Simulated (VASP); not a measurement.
# TiCo: density of states

TiCo (space group Pm3̄m, No. 221); a = 2.965 Å. A PBE calculation by VASP (11 × 11 × 11 k-points). The cell was relaxed with PBE. Zero is the Fermi level.

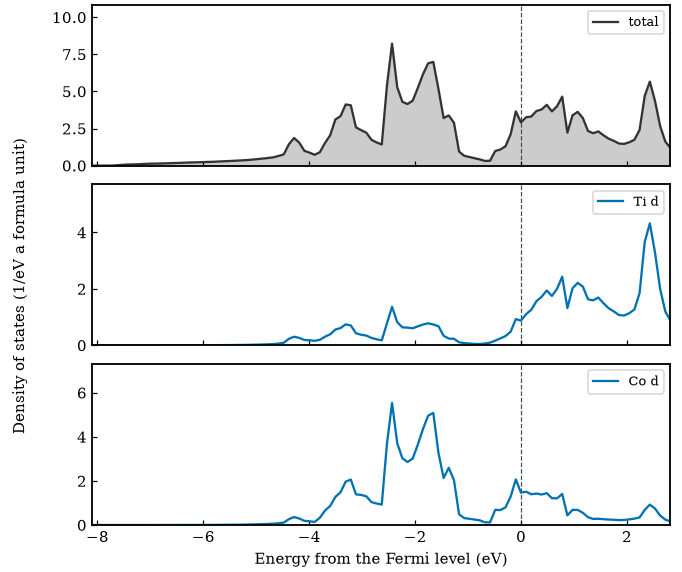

The density of states at the Fermi level is 2.7 per eV and formula unit; within 0.3 eV of it the states are a mix of Co d (50 %) and Ti d (30 %). The filled states reach without a break from zero down to about −7.6 eV and hold 13 electrons a formula unit; taken together they are mostly Co d (about 55 %), then Ti d (15 %). The run's other 8 electrons a formula unit lie deeper. The run allowed for magnetic moments and ended with none. The curves by orbital and the shares of the total count only what lies inside spheres round the atoms; the rest lies between them. The run says nothing on whether this crystal structure is the stable one.

Run time: 14 s on 4 MPI ranks of Intel Xeon 6975P-C (Granite Rapids), shared host (VASP, SCF and DOS, PBE, spin-polarised, TiCo, 2 atoms, k-mesh 11×11×11, cutoff 400 eV).
